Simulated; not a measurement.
# Phonon calculation of Si (part 1 of 2)

- system: Si (P6₃/mmc, 4 atoms in the cell)
- method: DFT, PBEsol, plane waves, PAW, no spin polarisation

The structure derives from a Materials Project entry. It belongs to a series of runs on one base structure; here: displacement of 0.15 Å, PAW files. Figures and captions count atoms from 1; the log counts them from 0 in places.

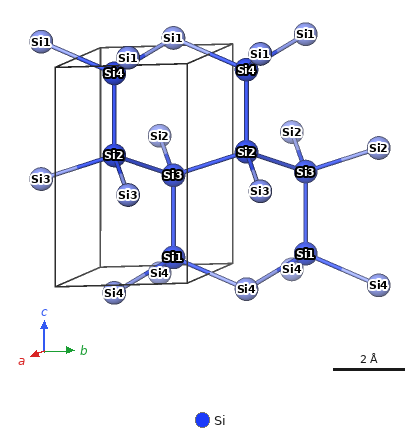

Fig. 1: The structure (ball-and-stick view of the cell of the calculation, repeated 1 × 2 × 1, seen slightly off an axis; neighbours outside the cell are drawn fainter; atoms are numbered from 1 in the order of the input). An atom can appear more than once, as a periodic image. Near neighbours in the periodic cell (some may lie outside the picture): Si has 4 Si at 2.35 to 2.36 Å.

**Input**
```yaml
crystal:
  lattice:
    - [3.82492661611, 0.0, 0.0]
    - [-1.91246330806, 3.31248361716, 0.0]
    - [0.0, 0.0, 6.32344578972]
  atoms:
    - { symbol: Si, position: [0.333333333333, 0.666666666667, 0.063010718301] }
    - { symbol: Si, position: [0.666666666667, 0.333333333333, 0.563010718301] }
    - { symbol: Si, position: [0.333333333333, 0.666666666667, 0.436989281699] }
    - { symbol: Si, position: [0.666666666667, 0.333333333333, 0.936989281699] }
kpoints:
  mp_grid: { grid: [10, 10, 6] }
scf:
  occupations: { method: fixed }
hamiltonian:
  xc: pbesol
  pseudopotentials: { kind: paw }
phonons:
  supercell: [1, 1, 1]
  amplitude: 0.15
```

Hardware: 1 thread of Intel Xeon @ 2.50GHz (Skylake/Cascade Lake), 16 GiB of memory available, shared host.

Run as:
```bash
dft run input.yaml --threads 1 --pin off --max-ram 3072MiB --backend cpu --events-out ev --progress --plain --runs-dir out
```

**Log**
```
Engine: dft, x86_64-unknown-linux-gnu
Pseudopotentials: kind: paw
Pseudopotential: Si, paw, valence charge 4, recommended cutoff 420 eV (normal), Si.paw
Functional definition: PBEsol
  exchange = pbesol_x
  correlation = pbesol_c
Crystal: 4 atoms, lattice volume = 80.118 Å³
Basis set: ecut = 420 eV, 1581 PW (Γ), exchange–correlation on 54×54×90 points (8 copies of the dense FFT grid, shifted against one another)
Bands: 12, of which v1, the nominal top of the filled ones, is band 8 counted from 1 (7 counted from 0)
Symmetry: 24 space group operations
k-points: 56 of 600
Non-local potential: Si, projectors of the file, l = 0: 2, l = 1: 2, l = 2: 2
PAW form: soft (Blöchl's): semilocal exchange-correlation on the pseudo side does not see the compensation charge
PAW frozen core: Si, regenerated for the run's functional, and the local potential with it (the file was generated under x = pbe(κ = 0.804, μ = 0.2195149727645171), c = pbe(β = 0.06672455060314922))
PAW one-centre angular grid: Si, 110 points (default); XC on 64 Gauss nodes
Initial density: superposition of atomic densities (neutral atoms: chi_scale 0, normalization atom), corrected by the library's trained network
Initial wavefunctions: pseudopotential atomic-orbital guess
Functional: x = pbesol(κ = 0.804, μ = 0.12345679012345678), c = pbesol(β = 0.046)
SCF iter   1: F=—  HF=-2485.932163 eV  |F-HF|=—  |Δ(HF+E_count)|=         —  Δρ=2.64e-3  dr2=6.67e-3  ethr=1.77e-3  ⟨swp⟩=4.3  Hψ=3936  notcnv=0  defer=101
preconditioner: auto → none  [insulator: Δε(μ)=0.273 eV  Ē_g=7.816 eV  n_scr=10 (ndim 8)  ℏωp=16.6 eV  f_vac=0.000  ε∞_Penn≈5.5]
SCF iter   2: F=—  HF=-2485.931280 eV  |F-HF|=—  |Δ(HF+E_count)|=   8.83e-4  Δρ=1.01e-3  dr2=7.68e-4  ethr=4.17e-5  ⟨swp⟩=2.6  Hψ=1624  notcnv=0  defer=110
SCF iter   3: F=—  HF=-2485.931296 eV  |F-HF|=—  |Δ(HF+E_count)|=   1.63e-5  Δρ=1.68e-4  dr2=1.21e-5  ethr=4.80e-6  ⟨swp⟩=3.0  Hψ=1233  notcnv=0  defer=109
SCF iter   4: F=—  HF=-2485.931323 eV  |F-HF|=—  |Δ(HF+E_count)|=   2.69e-5  Δρ=1.32e-5  dr2=1.02e-7  ethr=7.54e-8  ⟨swp⟩=2.5  Hψ=1095  notcnv=0  defer=65
SCF iter   5: F=—  HF=-2485.931325 eV  |F-HF|=—  |Δ(HF+E_count)|=   1.94e-6  Δρ=3.53e-6  dr2=5.37e-9  ethr=6.40e-10  ⟨swp⟩=2.5  Hψ=1133  notcnv=0  defer=1
SCF iter   6: F=-2485.931325 eV  HF=-2485.931325 eV  |F-HF|=1.30e-10  |Δ(HF+E_count)|=   2.90e-9  Δρ=6.25e-7  dr2=2.79e-10  ethr=6.25e-12  ⟨swp⟩=6.5  Hψ=3687  notcnv=0
SCF 1 converged in 6 iterations: F = -2485.931325 eV  dr2 = 2.79e-10
  greatest PAW one-centre occupation: 0.637 electrons in one spin orbital (limit 2), on the Si atom at site 2 (counted from 0), in its partial waves of l = 0
WARN: the harmonic batch is taken at displacements of 0.075 Å and a dr2 threshold of 1.0e-9 eV from here on, in place of the typed 0.15 Å and 1.0e-9 eV, a step that its levels, its solves or its constants may not bear out (scf.occupations.method, Limitations)
SCF iter   1: F=—  HF=-2485.932163 eV  |F-HF|=—  |Δ(HF+E_count)|=         —  Δρ=2.64e-3  dr2=6.67e-3  ethr=1.77e-3  ⟨swp⟩=4.3  Hψ=3936  notcnv=0  defer=101
SCF iter   2: F=—  HF=-2485.931280 eV  |F-HF|=—  |Δ(HF+E_count)|=   8.83e-4  Δρ=1.01e-3  dr2=7.68e-4  ethr=4.17e-5  ⟨swp⟩=2.6  Hψ=1624  notcnv=0  defer=110
SCF iter   3: F=—  HF=-2485.931296 eV  |F-HF|=—  |Δ(HF+E_count)|=   1.63e-5  Δρ=1.68e-4  dr2=1.21e-5  ethr=4.80e-6  ⟨swp⟩=3.0  Hψ=1233  notcnv=0  defer=109
SCF iter   4: F=—  HF=-2485.931323 eV  |F-HF|=—  |Δ(HF+E_count)|=   2.69e-5  Δρ=1.32e-5  dr2=1.02e-7  ethr=7.54e-8  ⟨swp⟩=2.5  Hψ=1095  notcnv=0  defer=65
SCF iter   5: F=—  HF=-2485.931325 eV  |F-HF|=—  |Δ(HF+E_count)|=   1.94e-6  Δρ=3.53e-6  dr2=5.37e-9  ethr=6.40e-10  ⟨swp⟩=2.5  Hψ=1133  notcnv=0  defer=1
SCF iter   6: F=-2485.931325 eV  HF=-2485.931325 eV  |F-HF|=1.30e-10  |Δ(HF+E_count)|=   2.90e-9  Δρ=6.25e-7  dr2=2.79e-10  ethr=6.25e-12  ⟨swp⟩=6.5  Hψ=3687  notcnv=0
SCF 2 converged in 6 iterations: F = -2485.931325 eV  dr2 = 2.79e-10
Symmetry: 2 space group operations
k-points: 172 of 600 (time reversal used)
Initial density: handed on by an earlier stage of this run
Initial wavefunctions: pseudopotential atomic-orbital guess (no wavefunctions were taken with the density)
iter 1 solved again at ethr=5.42e-5 eV; its pass at ethr=3.10e-3 eV (dr2=8.67e-3 eV) is discarded
SCF iter   1: F=—  HF=-2485.895567 eV  |F-HF|=—  |Δ(HF+E_count)|=         —  Δρ=3.34e-3  dr2=8.76e-3  ethr=5.42e-5  ⟨swp⟩=1.3  Hψ=15357  notcnv=0  defer=310
preconditioner: auto → none  [insulator: Δε(μ)=0.076 eV  Ē_g=7.819 eV  n_scr=10 (ndim 8)  ℏωp=16.6 eV  f_vac=0.000  ε∞_Penn≈5.5]
SCF iter   2: F=—  HF=-2485.894337 eV  |F-HF|=—  |Δ(HF+E_count)|=   1.23e-3  Δρ=1.56e-3  dr2=3.54e-3  ethr=5.42e-5  ⟨swp⟩=2.7  Hψ=3397  notcnv=0  defer=344
SCF iter   3: F=—  HF=-2485.893936 eV  |F-HF|=—  |Δ(HF+E_count)|=   4.01e-4  Δρ=9.62e-4  dr2=1.45e-3  ethr=2.21e-5  ⟨swp⟩=2.8  Hψ=3436  notcnv=0  defer=344
SCF iter   4: F=—  HF=-2485.893658 eV  |F-HF|=—  |Δ(HF+E_count)|=   2.78e-4  Δρ=1.79e-4  dr2=2.18e-5  ethr=9.04e-6  ⟨swp⟩=2.4  Hψ=3244  notcnv=0  defer=344
SCF iter   5: F=—  HF=-2485.893649 eV  |F-HF|=—  |Δ(HF+E_count)|=   8.84e-6  Δρ=4.47e-5  dr2=2.16e-6  ethr=1.37e-7  ⟨swp⟩=2.1  Hψ=3048  notcnv=0  defer=220
SCF iter   6: F=—  HF=-2485.893648 eV  |F-HF|=—  |Δ(HF+E_count)|=   1.62e-6  Δρ=1.55e-5  dr2=1.13e-7  ethr=1.35e-8  ⟨swp⟩=2.0  Hψ=2864  notcnv=0  defer=3
SCF iter   7: F=—  HF=-2485.893648 eV  |F-HF|=—  |Δ(HF+E_count)|=   1.75e-8  Δρ=2.23e-6  dr2=2.77e-9  ethr=7.06e-10  ⟨swp⟩=2.3  Hψ=3496  notcnv=0  defer=3
SCF iter   8: F=—  HF=-2485.893648 eV  |F-HF|=—  |Δ(HF+E_count)|=  5.41e-10  Δρ=4.30e-7  dr2=1.25e-10  ethr=1.73e-11  ⟨swp⟩=2.8  Hψ=3466  notcnv=0  defer=3
SCF iter   9: F=-2485.893648 eV  HF=-2485.893648 eV  |F-HF|=5.00e-12  |Δ(HF+E_count)|=  1.82e-12  Δρ=9.23e-8  dr2=8.49e-12  ethr=1.00e-12  ⟨swp⟩=4.0  Hψ=6886  notcnv=0
SCF 3 converged in 9 iterations: F = -2485.893648 eV  dr2 = 8.49e-12
iter 1 solved again at ethr=5.16e-5 eV; its pass at ethr=3.10e-3 eV (dr2=8.26e-3 eV) is discarded
SCF iter   1: F=—  HF=-2485.895508 eV  |F-HF|=—  |Δ(HF+E_count)|=         —  Δρ=3.32e-3  dr2=8.36e-3  ethr=5.16e-5  ⟨swp⟩=1.4  Hψ=15383  notcnv=0  defer=313
preconditioner: auto → none  [insulator: Δε(μ)=0.113 eV  Ē_g=7.822 eV  n_scr=10 (ndim 8)  ℏωp=16.6 eV  f_vac=0.000  ε∞_Penn≈5.5]
SCF iter   2: F=—  HF=-2485.894296 eV  |F-HF|=—  |Δ(HF+E_count)|=   1.21e-3  Δρ=1.56e-3  dr2=3.17e-3  ethr=5.16e-5  ⟨swp⟩=2.7  Hψ=3360  notcnv=0  defer=344
SCF iter   3: F=—  HF=-2485.893982 eV  |F-HF|=—  |Δ(HF+E_count)|=   3.14e-4  Δρ=9.27e-4  dr2=1.45e-3  ethr=1.98e-5  ⟨swp⟩=2.8  Hψ=3425  notcnv=0  defer=344
SCF iter   4: F=—  HF=-2485.893695 eV  |F-HF|=—  |Δ(HF+E_count)|=   2.87e-4  Δρ=1.61e-4  dr2=1.92e-5  ethr=9.05e-6  ⟨swp⟩=2.4  Hψ=3269  notcnv=0  defer=344
SCF iter   5: F=—  HF=-2485.893706 eV  |F-HF|=—  |Δ(HF+E_count)|=   1.05e-5  Δρ=4.10e-5  dr2=2.07e-6  ethr=1.20e-7  ⟨swp⟩=2.1  Hψ=3143  notcnv=0  defer=232
SCF iter   6: F=—  HF=-2485.893705 eV  |F-HF|=—  |Δ(HF+E_count)|=   8.01e-8  Δρ=1.50e-5  dr2=1.02e-7  ethr=1.29e-8  ⟨swp⟩=2.0  Hψ=2872  notcnv=0  defer=1
SCF iter   7: F=—  HF=-2485.893705 eV  |F-HF|=—  |Δ(HF+E_count)|=   2.05e-8  Δρ=1.91e-6  dr2=2.20e-9  ethr=6.40e-10  ⟨swp⟩=2.2  Hψ=3482  notcnv=0  defer=1
SCF iter   8: F=-2485.893705 eV  HF=-2485.893705 eV  |F-HF|=1.14e-11  |Δ(HF+E_count)|=  3.86e-10  Δρ=3.14e-7  dr2=6.34e-11  ethr=1.00e-12  ⟨swp⟩=3.2  Hψ=9028  notcnv=0
SCF 4 converged in 8 iterations: F = -2485.893705 eV  dr2 = 6.34e-11
  greatest PAW one-centre occupation: 0.638 electrons in one spin orbital (limit 2), on the Si atom at site 3 (counted from 0), in its partial waves of l = 0
the harmonic batch is solved at displacements of 0.0375 Å and a dr2 threshold of 1.0e-9 eV too, to whose constants those of 0.075 Å and 1.0e-9 eV are held (scf.occupations.method, Limitations)
SCF iter   1: F=—  HF=-2485.932163 eV  |F-HF|=—  |Δ(HF+E_count)|=         —  Δρ=2.64e-3  dr2=6.67e-3  ethr=1.77e-3  ⟨swp⟩=4.3  Hψ=3936  notcnv=0  defer=101
SCF iter   2: F=—  HF=-2485.931280 eV  |F-HF|=—  |Δ(HF+E_count)|=   8.83e-4  Δρ=1.01e-3  dr2=7.68e-4  ethr=4.17e-5  ⟨swp⟩=2.6  Hψ=1624  notcnv=0  defer=110
SCF iter   3: F=—  HF=-2485.931296 eV  |F-HF|=—  |Δ(HF+E_count)|=   1.63e-5  Δρ=1.68e-4  dr2=1.21e-5  ethr=4.80e-6  ⟨swp⟩=3.0  Hψ=1233  notcnv=0  defer=109
SCF iter   4: F=—  HF=-2485.931323 eV  |F-HF|=—  |Δ(HF+E_count)|=   2.69e-5  Δρ=1.32e-5  dr2=1.02e-7  ethr=7.54e-8  ⟨swp⟩=2.5  Hψ=1095  notcnv=0  defer=65
SCF iter   5: F=—  HF=-2485.931325 eV  |F-HF|=—  |Δ(HF+E_count)|=   1.94e-6  Δρ=3.53e-6  dr2=5.37e-9  ethr=6.40e-10  ⟨swp⟩=2.5  Hψ=1133  notcnv=0  defer=1
SCF iter   6: F=-2485.931325 eV  HF=-2485.931325 eV  |F-HF|=1.30e-10  |Δ(HF+E_count)|=   2.90e-9  Δρ=6.25e-7  dr2=2.79e-10  ethr=6.25e-12  ⟨swp⟩=6.5  Hψ=3687  notcnv=0
SCF 5 converged in 6 iterations: F = -2485.931325 eV  dr2 = 2.79e-10
iter 1 solved again at ethr=1.34e-5 eV; its pass at ethr=3.10e-3 eV (dr2=2.15e-3 eV) is discarded
SCF iter   1: F=—  HF=-2485.922309 eV  |F-HF|=—  |Δ(HF+E_count)|=         —  Δρ=1.67e-3  dr2=2.17e-3  ethr=1.34e-5  ⟨swp⟩=2.0  Hψ=16635  notcnv=0  defer=340
preconditioner: auto → none  [insulator: Δε(μ)=0.191 eV  Ē_g=7.823 eV  n_scr=10 (ndim 8)  ℏωp=16.6 eV  f_vac=0.000  ε∞_Penn≈5.5]
SCF iter   2: F=—  HF=-2485.921999 eV  |F-HF|=—  |Δ(HF+E_count)|=   3.10e-4  Δρ=7.81e-4  dr2=8.58e-4  ethr=1.34e-5  ⟨swp⟩=2.7  Hψ=3391  notcnv=0  defer=344
SCF iter   3: F=—  HF=-2485.921905 eV  |F-HF|=—  |Δ(HF+E_count)|=   9.41e-5  Δρ=4.77e-4  dr2=3.62e-4  ethr=5.36e-6  ⟨swp⟩=2.6  Hψ=3364  notcnv=0  defer=344
SCF iter   4: F=—  HF=-2485.921835 eV  |F-HF|=—  |Δ(HF+E_count)|=   7.04e-5  Δρ=8.52e-5  dr2=5.37e-6  ethr=2.26e-6  ⟨swp⟩=2.0  Hψ=2838  notcnv=0  defer=320
SCF iter   5: F=—  HF=-2485.921841 eV  |F-HF|=—  |Δ(HF+E_count)|=   6.26e-6  Δρ=2.16e-5  dr2=5.12e-7  ethr=3.36e-8  ⟨swp⟩=2.1  Hψ=3103  notcnv=0  defer=17
SCF iter   6: F=—  HF=-2485.921840 eV  |F-HF|=—  |Δ(HF+E_count)|=   9.21e-7  Δρ=7.70e-6  dr2=2.76e-8  ethr=3.20e-9  ⟨swp⟩=2.0  Hψ=2868  notcnv=0  defer=2
SCF iter   7: F=—  HF=-2485.921840 eV  |F-HF|=—  |Δ(HF+E_count)|=   4.34e-9  Δρ=1.05e-6  dr2=5.95e-10  ethr=1.73e-10  ⟨swp⟩=2.3  Hψ=3480  notcnv=0  defer=2
SCF iter   8: F=-2485.921840 eV  HF=-2485.921840 eV  |F-HF|=6.82e-12  |Δ(HF+E_count)|=  1.40e-10  Δρ=2.05e-7  dr2=2.80e-11  ethr=1.00e-12  ⟨swp⟩=4.7  Hψ=7098  notcnv=0
SCF 6 converged in 8 iterations: F = -2485.921840 eV  dr2 = 2.80e-11
iter 1 solved again at ethr=1.31e-5 eV; its pass at ethr=3.10e-3 eV (dr2=2.09e-3 eV) is discarded
```

The PBEsol phonon run behind this took 2.2 min of wall time on one thread of Intel Xeon Platinum 8259CL (Skylake/Cascade Lake). The machine was shared with other jobs. The program was a development build.
